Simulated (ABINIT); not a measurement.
System: GaIr, space group Pm-3m (No. 221).

Structure:
```cif
data_structure
_symmetry_space_group_name_H-M 'P 1'
_symmetry_Int_Tables_number 1
_cell_length_a 3.0040
_cell_length_b 3.0040
_cell_length_c 3.0040
_cell_angle_alpha 90.000
_cell_angle_beta 90.000
_cell_angle_gamma 90.000
_cell_volume 27.11
loop_
_atom_site_label
_atom_site_type_symbol
_atom_site_fract_x
_atom_site_fract_y
_atom_site_fract_z
_atom_site_occupancy
Ir1 Ir 0.50000 0.50000 0.50000 1
Ga1 Ga 0.00000 0.00000 0.00000 1
```

How it was computed, with ABINIT 10.8.3: plane-wave DFT, no spin polarisation; energies at scaled volumes of the given cell, shape and fractions fixed, counted from the fit's minimum, third-order Birch-Murnaghan fit. Level: PBE.

| setting | value |
| --- | --- |
| k mesh | 9×9×9 |
| occupations | Fermi–Dirac |
| smearing width | 0.05 eV |
| potentials | JTH PAW PBE v2.0 |
| wave cutoff | 462.6 eV |
| program settings | ecut fine grid 925.187 eV |

Describe the result: the energy against volume. The volume takes the values 12.74, 13.01, 13.28, 13.55, 13.83, 14.10, 14.37 Å³/atom.

A third-order Birch–Murnaghan fit gives V0 = 14.28 Å³/atom, B0 = 220 GPa and B′ = 4.9. The energy falls from 142 meV/atom at volume 12.74 Å³/atom to 0 meV/atom at 14.37 Å³/atom.

```
volume (Å³/atom)  energy (meV/atom)
           12.74                142
           13.01                 92
           13.28                 55
           13.55                 28
           13.83                 10
           14.10                  2
           14.37                  0
```

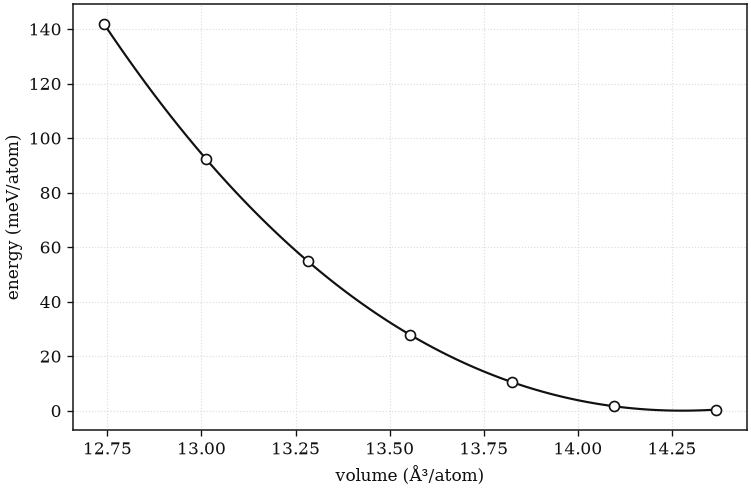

Keep in mind: pressures at fixed basis lie under the slope of the energies.

The PBE equation of state behind this (2 atoms in its input) took 89 s of wall time on one thread of Arm Neoverse V1. Command: `abinit run.abi > log 2>&1`. The host was shared, so the time is rough.
